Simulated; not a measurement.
**CHGaSi (triplet): correlated methods under varied settings at distance Ga2–Si3 = 2.772 Å**

Aim: run CHGaSi (triplet) at one geometry under a spread of methods and options, and see what each costs and gives.

Computed with an electronic-structure code, Gaussian basis. Level: the settings change from run to run.

30 further runs of the same task are left out: 2 for a mislabelled method, 2 for a known fault of the program, 19 that didn't finish, 7 set aside as unsound or not needed.

## (1) The system

The geometry derives from a PBE0/def2-TZVP stationary point (not a proven minimum). One bond is set to the value named and the two fragments are kept rigid. No spin-orbit coupling is included. The filled d shell of Ga may be among the frozen orbitals whatever the setting's name suggests; the logs give the count.

4 atoms, charge 0, spin multiplicity 3.

Atoms are counted from 1 here; the program's logs count them from 0.

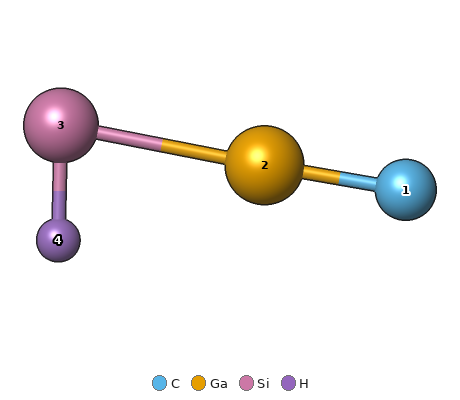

The geometry (carbon blue, gallium amber, silicon pink, hydrogen purple); atoms are numbered from 1 in the order of the file.

## (2) CISDT/STO-3G

File in.yaml:

```yaml
crystal:
  periodic: [false, false, false]
  atoms:
    - {symbol: C, position_ang: [0.000000, -0.316122, 2.771335]}
    - {symbol: Ga, position_ang: [0.000000, -0.340545, 0.854372]}
    - {symbol: Si, position_ang: [0.000000, -0.434517, -1.916035]}
    - {symbol: H, position_ang: [0.000000, 1.091184, -1.709672]}
basis:
  gaussian: {orbitals: STO-3G}
magnetization: {spin_polarized: false, initial_magnetization: 2}
correlation: {active_space: {ras: {orbitals: [5, 2, 6], electrons: 12, max_holes: 3, max_particles: 3}, fixed_orbitals: true}}
output: {forces: true}
```

The run is started by

```
$ dft run in.yaml --threads 1 --pin off --events-out ev --progress --plain --max-ram 2393MiB
```

The log of the run:

```text
Functional definition: HF
  name "HF"
  cite "Fock, Z. Phys. 61, 126 (1930) doi:10.1007/BF01340294"
  parent pbe
  exchange = exact_x
  correlation = 0
346 factors; integrals over basis functions are off by at most 9.2e-5 eV
mean field evaluation 1: about -60519.5950 eV, gradient 1.9e1 eV
mean field evaluation 2: about -60519.6197 eV, gradient 1.9e1 eV
mean field evaluation 4: about -60521.7674 eV, gradient 3.7e0 eV
mean field evaluation 8: about -60522.1463 eV, gradient 7.8e-1 eV
mean field evaluation 16: about -60522.2879 eV, gradient 1.1e0 eV
mean field evaluation 32: about -60526.2945 eV, gradient 1.2e-4 eV
mean field evaluation 64: about -60526.2945 eV, gradient 2.0e-6 eV
mean field evaluation 96: about -60526.2939 eV, gradient 8.7e-3 eV
mean field evaluation 128: about -60526.2912 eV, gradient 2.0e-1 eV
mean field evaluation 160: about -60525.7327 eV, gradient 5.5e0 eV
mean field evaluation 192: about -60526.2945 eV, gradient 2.7e-3 eV
mean field evaluation 224: about -60522.2255 eV, gradient 1.6e-1 eV
mean field evaluation 256: about -60522.2176 eV, gradient 8.6e-1 eV
mean field -60526.29454587 eV, -2224.3002983649 hartree, gradient 1.5e-6 eV, S^2 2.000000; 15 other end points of the search recorded, 0 dependent functions left out
reference -60526.29454587 eV, -2224.3002983649 hartree; 27, 25 occupied and 6, 8 virtual orbitals, 346 factors
state -60530.15259682 eV, -2224.4420791220 hartree
the calculation of the forces begins
mean field evaluation 288: about -60526.2698 eV, gradient 4.7e-2 eV
Total energy: -60530.15259682 eV, -2224.4420791220 hartree
Atom 0 at     0.000000    -0.316122     2.771335 Å, force    -0.000000    -0.187652    -2.027284 eV/Å
Atom 1 at     0.000000    -0.340545     0.854372 Å, force     0.000000     0.048568    -0.159772 eV/Å
Atom 2 at     0.000000    -0.434517    -1.916035 Å, force     0.000000     1.170344     2.647712 eV/Å
Atom 3 at     0.000000     1.091184    -1.709672 Å, force     0.000000    -1.031260    -0.460656 eV/Å
Dipole moment:     0.000000    -0.037661    -1.007700 e Å
```

Run time: 8.5 s. Hardware: 1 thread of Arm Neoverse V2, shared host.

From the report: 42,280 determinants.

## (3) CCSD on UHF/6-31G*

File in.yaml:

```yaml
crystal:
  periodic: [false, false, false]
  atoms:
    - {symbol: C, position_ang: [0.000000, -0.316122, 2.771335]}
    - {symbol: Ga, position_ang: [0.000000, -0.340545, 0.854372]}
    - {symbol: Si, position_ang: [0.000000, -0.434517, -1.916035]}
    - {symbol: H, position_ang: [0.000000, 1.091184, -1.709672]}
basis:
  gaussian: {orbitals: "6-31G*"}
magnetization: {spin_polarized: true, initial_magnetization: 2}
correlation: {method: ccsd, electrons: outside_noble_gas, diis_vectors: 2}
accuracy: high
scf: {lower_state_search: light}
```

The command is unchanged.

The log of the run:

```text
Functional definition: HF
  name "HF"
  cite "Fock, Z. Phys. 61, 126 (1930) doi:10.1007/BF01340294"
  parent pbe
  exchange = exact_x
  correlation = 0
1296 factors; integrals over basis functions are off by at most 6.8e-9 eV
mean field evaluation 1: about -61226.4856 eV, gradient 1.2e1 eV
mean field evaluation 2: about -61226.5202 eV, gradient 1.2e1 eV
mean field evaluation 4: about -61227.9706 eV, gradient 2.4e0 eV
mean field evaluation 8: about -61228.0611 eV, gradient 4.8e-1 eV
mean field evaluation 16: about -61228.2302 eV, gradient 1.7e-1 eV
mean field evaluation 32: about -61229.2683 eV, gradient 2.4e-8 eV
mean field evaluation 64: about -61229.2606 eV, gradient 6.7e-1 eV
mean field evaluation 96: about -61227.9142 eV, gradient 1.4e0 eV
mean field evaluation 128: about -61228.2341 eV, gradient 2.6e-8 eV
mean field evaluation 160: about -61228.5257 eV, gradient 3.6e0 eV
mean field evaluation 192: about -61228.6949 eV, gradient 3.9e0 eV
mean field evaluation 224: about -61228.2069 eV, gradient 3.3e-1 eV
mean field evaluation 256: about -61227.9086 eV, gradient 2.0e-1 eV
mean field evaluation 288: about -61227.9146 eV, gradient 4.5e-1 eV
mean field evaluation 320: about -61227.9096 eV, gradient 3.1e-1 eV
mean field evaluation 352: about -61228.2281 eV, gradient 1.5e-1 eV
mean field evaluation 384: about -61228.2411 eV, gradient 1.4e-1 eV
mean field evaluation 416: about -61228.2308 eV, gradient 1.7e-1 eV
mean field evaluation 448: about -61228.0997 eV, gradient 3.7e-1 eV
mean field evaluation 480: about -61227.4968 eV, gradient 2.2e0 eV
mean field evaluation 512: about -61228.0067 eV, gradient 3.0e-1 eV
mean field evaluation 544: about -61227.3051 eV, gradient 1.9e-1 eV
mean field evaluation 576: about -61227.1694 eV, gradient 8.3e-1 eV
mean field evaluation 608: about -61220.9147 eV, gradient 1.3e1 eV
mean field -61229.26831668 eV, -2250.1341079493 hartree, gradient 2.1e-8 eV, S^2 3.029689; 16 other end points of the search recorded, 0 dependent functions left out
determinant -61229.26831668 eV, -2250.1341079493 hartree, with singles and doubles -61235.07757835 eV, -2250.3475943782 hartree
determinant -61228.28987297 eV, -2250.0981508062 hartree, with singles and doubles -61234.31122418 eV, -2250.3194313817 hartree
determinant -61228.23414570 eV, -2250.0961028667 hartree, with singles and doubles -61234.78437802 eV, -2250.3368194646 hartree
determinant -61228.10921147 eV, -2250.0915116186 hartree, with singles and doubles -61234.19292024 eV, -2250.3150837921 hartree
determinant -61227.31415565 eV, -2250.0622938559 hartree, with singles and doubles -61233.56913233 eV, -2250.2921600094 hartree
determinant -61229.26831668 eV, -2250.1341079493 hartree, with singles and doubles -61235.08789301 eV, -2250.3479734349 hartree
determinant -61228.23414570 eV, -2250.0961028667 hartree, with singles and doubles -61234.82581571 eV, -2250.3383422715 hartree
20 core orbitals not correlated: weight in the atoms' cores, before any rotation towards them, 0.992 or more for the frozen orbitals, at most 0.009 for the correlated occupied ones
reference -61229.26831668 eV, -2250.1341079493 hartree; 7, 5 occupied and 44, 46 virtual orbitals, 1296 factors
second order -4.51893477 eV of doubles, -0.00000000 eV of singles
cycle   1  -5.81957876 eV  change   -2.4e-6 eV  update   4.8e-6
cycle   2  -5.81958112 eV  change   -2.4e-6 eV  update   3.6e-6
cycle   3  -5.81958098 eV  change    1.3e-7 eV  update   2.3e-6
cycle   4  -5.81957990 eV  change    1.1e-6 eV  update   1.2e-6
cycle   5  -5.81957878 eV  change    1.1e-6 eV  update   8.7e-7
cycle   6  -5.81957854 eV  change    2.4e-7 eV  update   5.1e-7
cycle   7  -5.81957848 eV  change    6.3e-8 eV  update   3.2e-7
cycle   8  -5.81957847 eV  change    1.1e-8 eV  update   2.3e-7
cycle   9  -5.81957843 eV  change    3.2e-8 eV  update   1.5e-7
cycle  10  -5.81957841 eV  change    2.6e-8 eV  update   1.2e-7
cycle  11  -5.81957839 eV  change    2.2e-8 eV  update   9.3e-8
cycle  12  -5.81957840 eV  change   -1.2e-8 eV  update   6.9e-8
cycle  13  -5.81957841 eV  change   -1.4e-8 eV  update   5.1e-8
cycle  14  -5.81957840 eV  change    9.3e-9 eV  update   1.1e-7
cycle  15  -5.81957840 eV  change    6.9e-9 eV  update   4.7e-8
cycle  16  -5.81957839 eV  change    4.4e-9 eV  update   2.7e-8
cycle  17  -5.81957839 eV  change    5.7e-9 eV  update   1.9e-8
cycle  18  -5.81957838 eV  change    4.5e-9 eV  update   1.4e-8
cycle  19  -5.81957838 eV  change    2.7e-9 eV  update   1.0e-8
cycle  20  -5.81957838 eV  change  -5.1e-10 eV  update   7.3e-9
cycle  21  -5.81957838 eV  change  -5.3e-10 eV  update   5.6e-9
cycle  22  -5.81957838 eV  change   -1.5e-9 eV  update   4.0e-9
cycle  23  -5.81957838 eV  change   -1.4e-9 eV  update   3.1e-9
cycle  24  -5.81957839 eV  change   -1.3e-9 eV  update   2.2e-9
cycle  25  -5.81957839 eV  change  -6.2e-10 eV  update   1.7e-9
cycle  26  -5.81957839 eV  change  -5.8e-10 eV  update   1.3e-9
Total energy: -61235.08789507 eV, -2250.3479735104 hartree
```

It took 87 s on 1 thread of Arm Neoverse V2, shared host; peak memory 0.3 GiB.

From the report: ⟨S²⟩ of the determinant 3.030 (pure triplet: 2.00); correlation -5.8196 eV; T1 0.052; largest double amplitude 0.05. The determinant is far from a pure spin state, so its energy mixes those of several spin states (harmless only where they are near-degenerate, as at dissociation).

## (4) BCCD on UHF/cc-pVDZ

Changes to in.yaml since step 3:

```diff
@@ -8,6 +8,4 @@
 basis:
-  gaussian: {orbitals: "6-31G*"}
+  gaussian: {orbitals: cc-pVDZ}
 magnetization: {spin_polarized: true, initial_magnetization: 2}
-correlation: {method: ccsd, electrons: outside_noble_gas, diis_vectors: 2}
-accuracy: high
-scf: {lower_state_search: light}
+correlation: {method: bccd, electrons: outside_noble_gas}
```

Same command.

The log of the run:

```text
Functional definition: HF
  name "HF"
  cite "Fock, Z. Phys. 61, 126 (1930) doi:10.1007/BF01340294"
  parent pbe
  exchange = exact_x
  correlation = 0
686 factors; integrals over basis functions are off by at most 1.3e-3 eV
mean field evaluation 1: about -61233.8082 eV, gradient 1.3e1 eV
mean field evaluation 2: about -61233.8125 eV, gradient 1.3e1 eV
mean field evaluation 4: about -61235.3868 eV, gradient 2.3e0 eV
mean field evaluation 8: about -61235.4883 eV, gradient 3.5e-1 eV
mean field evaluation 16: about -61235.6333 eV, gradient 3.4e-4 eV
mean field evaluation 32: about -61236.6158 eV, gradient 5.3e-1 eV
mean field evaluation 64: about -61235.4248 eV, gradient 3.5e-1 eV
mean field evaluation 96: about -61235.4397 eV, gradient 2.4e-1 eV
mean field evaluation 128: about -61236.0575 eV, gradient 1.4e0 eV
mean field evaluation 160: about -61235.6333 eV, gradient 5.7e-3 eV
mean field evaluation 192: about -61235.7119 eV, gradient 7.4e-6 eV
mean field evaluation 224: about -61235.2976 eV, gradient 3.4e-1 eV
mean field evaluation 256: about -61235.2635 eV, gradient 2.1e-1 eV
mean field evaluation 288: about -61235.2618 eV, gradient 2.1e-1 eV
mean field evaluation 320: about -61235.6464 eV, gradient 2.9e-3 eV
mean field evaluation 352: about -61235.7007 eV, gradient 8.1e-1 eV
mean field evaluation 384: about -61235.6886 eV, gradient 2.6e-1 eV
mean field evaluation 416: about -61235.5597 eV, gradient 5.5e-2 eV
mean field evaluation 448: about -61235.2725 eV, gradient 7.3e-1 eV
mean field evaluation 480: about -61235.3652 eV, gradient 9.3e-1 eV
mean field evaluation 512: about -61234.7620 eV, gradient 1.9e0 eV
mean field evaluation 544: about -61234.4544 eV, gradient 9.1e-1 eV
mean field -61236.64810663 eV, -2250.4053102279 hartree, gradient 5.1e-6 eV, S^2 3.040383; 15 other end points of the search recorded, 0 dependent functions left out
determinant -61236.64810663 eV, -2250.4053102279 hartree, with singles and doubles -61242.90547596 eV, -2250.6352643093 hartree
determinant -61235.71194845 eV, -2250.3709070494 hartree, with singles and doubles -61242.13719775 eV, -2250.6070306059 hartree
determinant -61235.68880102 eV, -2250.3700563969 hartree, with singles and doubles -61242.00133267 eV, -2250.6020376564 hartree
determinant -61235.64629109 eV, -2250.3684941856 hartree, with singles and doubles -61242.01478668 eV, -2250.6025320819 hartree
determinant -61235.63329869 eV, -2250.3680167237 hartree, with singles and doubles -61242.62524187 eV, -2250.6249658964 hartree
determinant -61235.55639485 eV, -2250.3651905600 hartree, with singles and doubles -61242.04258294 eV, -2250.6035535758 hartree
determinant -61236.64810663 eV, -2250.4053102279 hartree, with singles and doubles -61242.91445197 eV, -2250.6355941715 hartree
determinant -61235.63329869 eV, -2250.3680167237 hartree, with singles and doubles -61242.66173217 eV, -2250.6263068902 hartree
20 core orbitals not correlated: weight in the atoms' cores, before any rotation towards them, 0.990 or more for the frozen orbitals, at most 0.009 for the correlated occupied ones
reference -61236.64810663 eV, -2250.4053102279 hartree; 7, 5 occupied and 37, 39 virtual orbitals, 686 factors
second order -4.88072458 eV of doubles, -0.00000000 eV of singles
cycle   1  -6.24214322 eV  change    2.4e-2 eV  update   2.5e-2
cycle   2  -6.23908403 eV  change    3.1e-3 eV  update   6.6e-3
cycle   3  -6.23114346 eV  change    7.9e-3 eV  update   4.2e-3
cycle   4  -6.22913859 eV  change    2.0e-3 eV  update   2.2e-3
cycle   5  -6.22969006 eV  change   -5.5e-4 eV  update   1.4e-3
cycle   6  -6.22963075 eV  change    5.9e-5 eV  update   8.8e-4
cycle   7  -6.22938863 eV  change    2.4e-4 eV  update   4.9e-4
cycle   8  -6.22926507 eV  change    1.2e-4 eV  update   3.3e-4
cycle   9  -6.22918574 eV  change    7.9e-5 eV  update   1.9e-4
cycle  10  -6.22910633 eV  change    7.9e-5 eV  update   1.1e-4
cycle  11  -6.22908584 eV  change    2.0e-5 eV  update   7.0e-5
cycle  12  -6.22904831 eV  change    3.8e-5 eV  update   4.4e-5
cycle  13  -6.22905254 eV  change   -4.2e-6 eV  update   2.7e-5
cycle  14  -6.22904974 eV  change    2.8e-6 eV  update   1.8e-5
cycle  15  -6.22905126 eV  change   -1.5e-6 eV  update   1.1e-5
Total energy: -61242.87715789 eV, -2250.6342236394 hartree
```

It took 52 s on 1 thread of Arm Neoverse V2, shared host.

From the report: ⟨S²⟩ of the determinant 3.040 (pure triplet: 2.00); correlation -6.2291 eV; largest double amplitude 0.07. The determinant is far from a pure spin state, so its energy mixes those of several spin states (harmless only where they are near-degenerate, as at dissociation).

## (5) BCCD on UHF/cc-pVDZ

Changes to in.yaml since step 4:

```diff
@@ -10,2 +10,2 @@
 magnetization: {spin_polarized: true, initial_magnetization: 2}
-correlation: {method: bccd, electrons: outside_noble_gas}
+correlation: {method: bccd, electrons: outside_noble_gas, diis_vectors: 1}
```

Launched as before.

The log of the run:

```text
Functional definition: HF
  name "HF"
  cite "Fock, Z. Phys. 61, 126 (1930) doi:10.1007/BF01340294"
  parent pbe
  exchange = exact_x
  correlation = 0
686 factors; integrals over basis functions are off by at most 1.3e-3 eV
mean field evaluation 1: about -61233.8082 eV, gradient 1.3e1 eV
mean field evaluation 2: about -61233.8125 eV, gradient 1.3e1 eV
mean field evaluation 4: about -61235.3868 eV, gradient 2.3e0 eV
mean field evaluation 8: about -61235.4883 eV, gradient 3.5e-1 eV
mean field evaluation 16: about -61235.6333 eV, gradient 3.4e-4 eV
mean field evaluation 32: about -61236.6158 eV, gradient 5.3e-1 eV
mean field evaluation 64: about -61235.4248 eV, gradient 3.5e-1 eV
mean field evaluation 96: about -61235.4397 eV, gradient 2.4e-1 eV
mean field evaluation 128: about -61236.0575 eV, gradient 1.4e0 eV
mean field evaluation 160: about -61235.6333 eV, gradient 5.7e-3 eV
mean field evaluation 192: about -61235.7119 eV, gradient 7.4e-6 eV
mean field evaluation 224: about -61235.2976 eV, gradient 3.4e-1 eV
mean field evaluation 256: about -61235.2635 eV, gradient 2.1e-1 eV
mean field evaluation 288: about -61235.2618 eV, gradient 2.1e-1 eV
mean field evaluation 320: about -61235.6464 eV, gradient 2.9e-3 eV
mean field evaluation 352: about -61235.7007 eV, gradient 8.1e-1 eV
mean field evaluation 384: about -61235.6886 eV, gradient 2.6e-1 eV
mean field evaluation 416: about -61235.5597 eV, gradient 5.5e-2 eV
mean field evaluation 448: about -61235.2725 eV, gradient 7.3e-1 eV
mean field evaluation 480: about -61235.3652 eV, gradient 9.3e-1 eV
mean field evaluation 512: about -61234.7620 eV, gradient 1.9e0 eV
mean field evaluation 544: about -61234.4544 eV, gradient 9.1e-1 eV
mean field -61236.64810663 eV, -2250.4053102279 hartree, gradient 5.1e-6 eV, S^2 3.040383; 15 other end points of the search recorded, 0 dependent functions left out
determinant -61236.64810663 eV, -2250.4053102279 hartree, with singles and doubles -61242.90547596 eV, -2250.6352643093 hartree
determinant -61235.71194845 eV, -2250.3709070494 hartree, with singles and doubles -61242.13719775 eV, -2250.6070306059 hartree
determinant -61235.68880102 eV, -2250.3700563969 hartree, with singles and doubles -61242.00133267 eV, -2250.6020376564 hartree
determinant -61235.64629109 eV, -2250.3684941856 hartree, with singles and doubles -61242.01478668 eV, -2250.6025320819 hartree
determinant -61235.63329869 eV, -2250.3680167237 hartree, with singles and doubles -61242.62524187 eV, -2250.6249658964 hartree
determinant -61235.55639485 eV, -2250.3651905600 hartree, with singles and doubles -61242.04258294 eV, -2250.6035535758 hartree
determinant -61236.64810663 eV, -2250.4053102279 hartree, with singles and doubles -61242.91445197 eV, -2250.6355941715 hartree
determinant -61235.63329869 eV, -2250.3680167237 hartree, with singles and doubles -61242.66173217 eV, -2250.6263068902 hartree
20 core orbitals not correlated: weight in the atoms' cores, before any rotation towards them, 0.990 or more for the frozen orbitals, at most 0.009 for the correlated occupied ones
reference -61236.64810663 eV, -2250.4053102279 hartree; 7, 5 occupied and 37, 39 virtual orbitals, 686 factors
second order -4.88072458 eV of doubles, -0.00000000 eV of singles
cycle   1  -6.24214322 eV  change    2.4e-2 eV  update   2.5e-2
cycle   2  -6.23908403 eV  change    3.1e-3 eV  update   6.6e-3
cycle   3  -6.23376875 eV  change    5.3e-3 eV  update   4.2e-3
cycle   4  -6.23144848 eV  change    2.3e-3 eV  update   2.7e-3
cycle   5  -6.22942078 eV  change    2.0e-3 eV  update   1.8e-3
cycle   6  -6.22975704 eV  change   -3.4e-4 eV  update   1.2e-3
cycle   7  -6.22964041 eV  change    1.2e-4 eV  update   8.9e-4
cycle   8  -6.22963890 eV  change    1.5e-6 eV  update   7.6e-4
cycle   9  -6.22947480 eV  change    1.6e-4 eV  update   6.1e-4
cycle  10  -6.22941159 eV  change    6.3e-5 eV  update   4.6e-4
cycle  11  -6.22934209 eV  change    7.0e-5 eV  update   3.3e-4
cycle  12  -6.22931673 eV  change    2.5e-5 eV  update   2.9e-4
cycle  13  -6.22927141 eV  change    4.5e-5 eV  update   2.5e-4
cycle  14  -6.22921264 eV  change    5.9e-5 eV  update   2.1e-4
cycle  15  -6.22917906 eV  change    3.4e-5 eV  update   1.5e-4
cycle  16  -6.22916333 eV  change    1.6e-5 eV  update   1.2e-4
cycle  17  -6.22915244 eV  change    1.1e-5 eV  update   1.0e-4
cycle  18  -6.22913400 eV  change    1.8e-5 eV  update   9.3e-5
cycle  19  -6.22911648 eV  change    1.8e-5 eV  update   7.6e-5
cycle  20  -6.22909954 eV  change    1.7e-5 eV  update   6.2e-5
cycle  21  -6.22909578 eV  change    3.8e-6 eV  update   4.7e-5
cycle  22  -6.22908985 eV  change    5.9e-6 eV  update   4.2e-5
cycle  23  -6.22908476 eV  change    5.1e-6 eV  update   3.6e-5
cycle  24  -6.22907421 eV  change    1.1e-5 eV  update   3.2e-5
cycle  25  -6.22907098 eV  change    3.2e-6 eV  update   2.4e-5
cycle  26  -6.22906749 eV  change    3.5e-6 eV  update   2.0e-5
cycle  27  -6.22906624 eV  change    1.2e-6 eV  update   1.7e-5
cycle  28  -6.22906301 eV  change    3.2e-6 eV  update   1.5e-5
cycle  29  -6.22906082 eV  change    2.2e-6 eV  update   1.3e-5
cycle  30  -6.22905776 eV  change    3.1e-6 eV  update   1.0e-5
Total energy: -61242.87716440 eV, -2250.6342238785 hartree
```

Run time: 53 s. Hardware: 1 thread of Arm Neoverse V2, shared host.

From the report: ⟨S²⟩ of the determinant 3.040 (pure triplet: 2.00); correlation -6.2291 eV; largest double amplitude 0.07. The determinant is far from a pure spin state, so its energy mixes those of several spin states (harmless only where they are near-degenerate, as at dissociation).

## (6) The runs in one table

| level | correlated | functions | energy (eV) | time |
| --- | --- | --- | --- | --- |
| CISDT/STO-3G | outside noble gas | 33 | -60530.1526 | 8.5 s |
| CCSD on UHF/6-31G* | outside noble gas | 71 | -61235.0879 | 87 s |
| BCCD on UHF/cc-pVDZ | outside noble gas | 64 | -61242.8772 | 52 s |
| BCCD on UHF/cc-pVDZ | outside noble gas | 64 | -61242.8772 | 53 s |

## (7) Summary of results

| quantity | value |
| --- | --- |
| runs | 4 |
| quickest | CISDT/STO-3G, 8.5 s |
| slowest | CCSD on UHF/6-31G*, 87 s |

Total energies in different bases, with other cores or another treatment of relativity can't be set against each other. CCSD on UHF/6-31G* took 10 times as long as CISDT/STO-3G; the jobs differ in more than the method.
